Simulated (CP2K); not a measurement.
# NS (Mononitrogen monosulfide): UPBE/DZVP-MOLOPT-SR-GTH (core potential)

What is the vertical doublet–quartet gap of NS (Mononitrogen monosulfide) at UPBE/DZVP-MOLOPT-SR-GTH (core potential)? 

The results are computed with CP2K 2026.2.

8 further runs of the same task are left out: 6 that didn't finish, 2 set aside as unsound or not needed.

**Experimental background.**

From NIST CCCBDB, for the gas: dipole moment 1.81 D.

The runs below are set against these values where they give the same quantity.

**1. The system as given**

NS has 2 atoms, charge 0, and is taken as a doublet. SMILES: `[N]=S`. The coordinates come from a PBE0-D4/def2-TZVP relaxation.

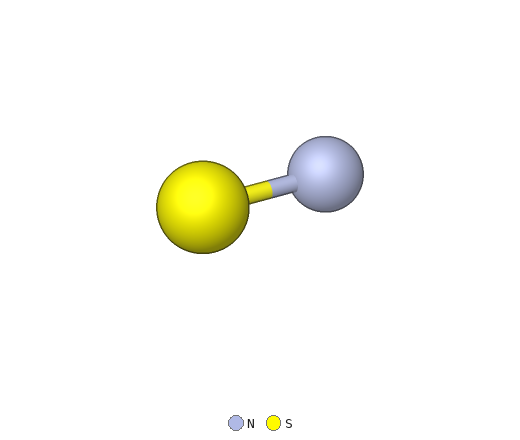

The structure, seen from a chosen angle (nitrogen light blue, sulfur yellow).

**2. The energy at UPBE/DZVP-MOLOPT-SR-GTH (core potential)**

Contents of molecule.inp:

```
&global
  project_name molecule
  run_type ENERGY
  print_level MEDIUM
&end global

&force_eval
  method QS
  &dft
    basis_set_file_name BASIS_MOLOPT
    potential_file_name GTH_POTENTIALS
    multiplicity 2
    spin_polarized T
    &qs
      method GPW
      eps_default 1.0E-10
    &end qs
    &mgrid
      cutoff 400
      rel_cutoff 50
      ngrids 4
    &end mgrid
    &poisson
      periodic NONE
      poisson_solver MULTIPOLE
    &end poisson
    &scf
      scf_guess ATOMIC
      eps_scf 1.0E-06
      max_scf 40
      &ot
        minimizer CG
        preconditioner FULL_SINGLE_INVERSE
        linesearch 3PNT
      &end ot
      &outer_scf
        eps_scf 1.0E-06
        max_scf 10
      &end outer_scf
    &end scf
    &xc
      &xc_functional PBE
      &end xc_functional
    &end xc
    &print
      &moments
        periodic F
        reference COM
        max_moment 1
      &end moments
      &mo_cubes
        nlumo 3
        nhomo -1
        write_cube F
      &end mo_cubes
      &hirshfeld OFF
      &end hirshfeld
    &end print
  &end dft
  &subsys
    &cell
      abc 7 7 8.5
      periodic NONE
    &end cell
    &coord
      N      0.000000     0.000000    -0.011220
      S      0.000000     0.000000     1.474400
    &end coord
    &topology
      &center_coordinates
      &end center_coordinates
    &end topology
    &kind N
      basis_set DZVP-MOLOPT-SR-GTH-q5
      potential GTH-PBE-q5
    &end kind
    &kind S
      basis_set DZVP-MOLOPT-SR-GTH-q6
      potential GTH-PBE-q6
    &end kind
  &end subsys
&end force_eval
```

Launch:

```console
$ OMP_NUM_THREADS=1 cp2k.psmp -i molecule.inp > molecule.out 2>&1
```

Standard output:

```text
CP2K| version string:                                       CP2K version 2026.2
[...]
 GLOBAL| Method name                                                        CP2K
[...]
 GLOBAL| Run type                                                         ENERGY
[...]
 DFT| Spin unrestricted (spin-polarized) Kohn-Sham calculation               UKS
 DFT| Multiplicity                                                             2
[...]
 DFT| Charge                                                                   0
[...]
 FUNCTIONAL| PBE:
 QS| Method:                                                                 GPW
[...]
 QS| Density cutoff [a.u.]:                                                200.0
[...]
 QS| Relative density cutoff [a.u.]:                                        25.0
[...]
                             - Atoms:                                          2
[...]
                             - Spherical basis functions:                     26
[...]
 Number of electrons:                                                          6
[...]
     1 OT CG       0.64E-01    0.9     0.15157428       -19.1457962129 -1.91E+01
[...]
    18 OT CG       0.30E+00    0.9     0.00000076       -20.0589388963 -1.57E-10
  *** SCF run converged in    18 steps ***
[...]
  Overlap energy of the core charge distribution:               0.00000032597533
  Self energy of the core charge distribution:                -49.03017242036353
  Core Hamiltonian energy:                                     12.50116067611392
  Hartree energy:                                              21.12789057992015
  Exchange-correlation energy:                                 -4.65781805795848
  Total energy:                                               -20.05893889631261
[...]
                     Mulliken Population Analysis
 #  Atom  Element  Kind  Atomic population (alpha,beta) Net charge  Spin moment
       1     N        1         2.930388     2.349227    -0.279615     0.581160
       2     S        2         3.069612     2.650773     0.279615     0.418840
 # Total charge and spin        6.000000     5.000000    -0.000000     1.000000
[...]
  Dipole moment [Debye]
    X=  0.8985813E-05 Y= -0.8119231E-05 Z=  0.2029743E+01  Total=      2.0297433
[...]
 HOMO - LUMO gap [eV] :    4.541681
 ENERGY| Total FORCE_EVAL ( QS ) energy [hartree]            -20.058938896312611
[...]
```

Wall time 4.6 min (1 thread of Arm Neoverse V1, shared host); peak memory 0.54 GiB.

**3. The quartet at the same level**

Contents of run.inp:

```
&GLOBAL
    PROJECT_NAME run
    RUN_TYPE ENERGY
    PRINT_LEVEL MEDIUM
&END GLOBAL
&FORCE_EVAL
    METHOD Quickstep
    &DFT
        BASIS_SET_FILE_NAME BASIS_MOLOPT
        POTENTIAL_FILE_NAME GTH_POTENTIALS
        MULTIPLICITY 4
        UNRESTRICTED_KOHN_SHAM T
        &QS
            METHOD GPW
            EPS_DEFAULT 1.0E-10
        &END QS
        &MGRID
            CUTOFF 400
            REL_CUTOFF 50
            NGRIDS 4
        &END MGRID
        &POISSON
            PERIODIC NONE
            POISSON_SOLVER MULTIPOLE
        &END POISSON
        &SCF
            SCF_GUESS ATOMIC
            EPS_SCF 1.0E-06
            MAX_SCF 40
            &OT
                MINIMIZER CG
                PRECONDITIONER FULL_SINGLE_INVERSE
            &END OT
            &OUTER_SCF
                EPS_SCF 1.0E-06
                MAX_SCF 5
            &END OUTER_SCF
        &END SCF
        &XC
            &XC_FUNCTIONAL PBE
            &END XC_FUNCTIONAL
        &END XC
        &PRINT
            &MOMENTS
                PERIODIC F
                REFERENCE COM
                MAX_MOMENT 1
            &END MOMENTS
            &MO_CUBES
                NLUMO 3
                NHOMO -1
                WRITE_CUBE F
            &END MO_CUBES
            &HIRSHFELD OFF
            &END HIRSHFELD
        &END PRINT
    &END DFT
    &SUBSYS
        &CELL
            ABC 7 7 8.5
            PERIODIC NONE
        &END CELL
        &COORD
            N      0.000000     0.000000    -0.011220
            S      0.000000     0.000000     1.474400
        &END COORD
        &TOPOLOGY
            &CENTER_COORDINATES
            &END CENTER_COORDINATES
        &END TOPOLOGY
        &KIND N
            BASIS_SET DZVP-MOLOPT-SR-GTH-q5
            POTENTIAL GTH-PBE-q5
        &END KIND
        &KIND S
            BASIS_SET DZVP-MOLOPT-SR-GTH-q6
            POTENTIAL GTH-PBE-q6
        &END KIND
    &END SUBSYS
&END FORCE_EVAL
```

Launch:

```console
$ OMP_NUM_THREADS=1 cp2k.psmp -i run.inp > run.out 2>&1
```

Standard output:

```text
CP2K| version string:                                       CP2K version 2026.2
[...]
 GLOBAL| Method name                                                        CP2K
[...]
 GLOBAL| Run type                                                         ENERGY
[...]
 DFT| Spin unrestricted (spin-polarized) Kohn-Sham calculation               UKS
 DFT| Multiplicity                                                             4
[...]
 DFT| Charge                                                                   0
[...]
 FUNCTIONAL| PBE:
 QS| Method:                                                                 GPW
[...]
 QS| Density cutoff [a.u.]:                                                200.0
[...]
 QS| Relative density cutoff [a.u.]:                                        25.0
[...]
                             - Atoms:                                          2
[...]
                             - Spherical basis functions:                     26
[...]
 Number of electrons:                                                          7
[...]
     1 OT CG       0.80E-01    0.9     0.14899767       -19.1877451933 -1.92E+01
[...]
    22 OT CG       0.32E+00    0.9     0.00000096       -19.9253316142 -2.21E-10
  *** SCF run converged in    22 steps ***
[...]
  Overlap energy of the core charge distribution:               0.00000032597533
  Self energy of the core charge distribution:                -49.03017242036353
  Core Hamiltonian energy:                                     12.72772456933154
  Hartree energy:                                              21.08705597951555
  Exchange-correlation energy:                                 -4.70994006869477
  Total energy:                                               -19.92533161423588
[...]
                     Mulliken Population Analysis
 #  Atom  Element  Kind  Atomic population (alpha,beta) Net charge  Spin moment
       1     N        1         3.449837     1.722415    -0.172252     1.727422
       2     S        2         3.550163     2.277585     0.172252     1.272578
 # Total charge and spin        7.000000     4.000000    -0.000000     3.000000
[...]
  Dipole moment [Debye]
    X= -0.3750649E-04 Y= -0.1391654E-03 Z=  0.6507596E+00  Total=      0.6507596
[...]
 HOMO - LUMO gap [eV] :    0.723234
 ENERGY| Total FORCE_EVAL ( QS ) energy [hartree]            -19.925331614235876
[...]
```

Wall time 90 s (1 thread of Arm Neoverse V1, shared host); peak memory 0.54 GiB.

**4. What came out**

At UPBE/DZVP-MOLOPT-SR-GTH (core potential):

| quantity | value |
| --- | --- |
| doublet: total energy | -20.05894 Eh |
| doublet: dipole moment | 2.03 D |
| doublet: HOMO energy (highest over α and β) | -4.58 eV |
| doublet: LUMO energy (lowest over α and β) | -4.35 eV |
| doublet: ⟨S²⟩ | 0.754 |
| quartet: total energy | -19.92533 Eh |
| quartet: dipole moment | 0.65 D |
| quartet: HOMO energy (highest over α and β) | -4.95 eV |
| quartet: ⟨S²⟩ | 3.760 |
| vertical energy of the quartet above the doublet | 3.636 eV |

What this shows: At this shape the quartet lies 3.64 eV (351 kJ/mol) above the doublet. The measured dipole moment is 1.81 D (NIST CCCBDB); the computed value is 0.22 D (12 %) too high.
